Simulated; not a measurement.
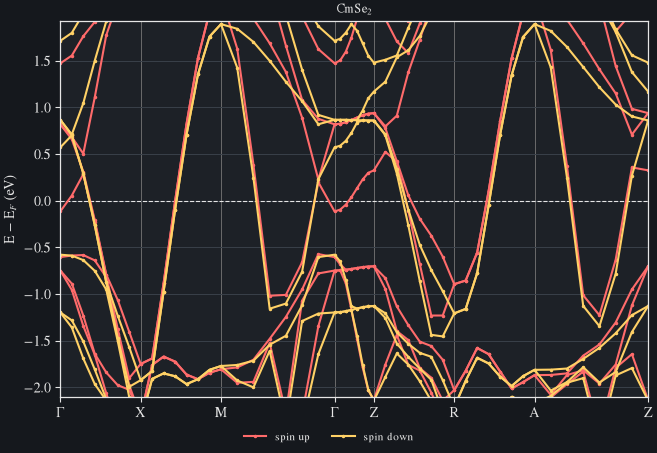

Band structure. Energies are counted from the Fermi level. The path runs straight from each named point to the next.

The material is CmSe₂, space group P4/nmm (No. 129), 6 atoms in the cell.

DFT with PBE, PAW plane waves, Ueff = 4.15 eV on Cm f, spin-polarised, 4×4×2 k mesh, 420 eV cutoff, Fermi-Dirac smearing of 0.1 eV.

**Is there a gap at the Fermi level?**

A metal: 2 spin-up and 2 spin-down bands cross the Fermi level along this path.

**Which levels at M lie nearest to the Fermi level?**

At M the nearest levels lie 1.77 eV below and 1.89 eV above the Fermi level.

**On which lines of the path do bands cross the Fermi level?**

Bands cross the Fermi level on every line of the path.

The run may have settled in a state above the lowest, so this need not be the ground state. The atoms aren't at rest in this cell (largest force 0.4 eV/Å), so the relaxed material can differ. Spin-orbit coupling is left out, which matters for Cm.

The run behind this (6 atoms in its input) needed 42 s on one thread (processor not recorded). The program was a development build.
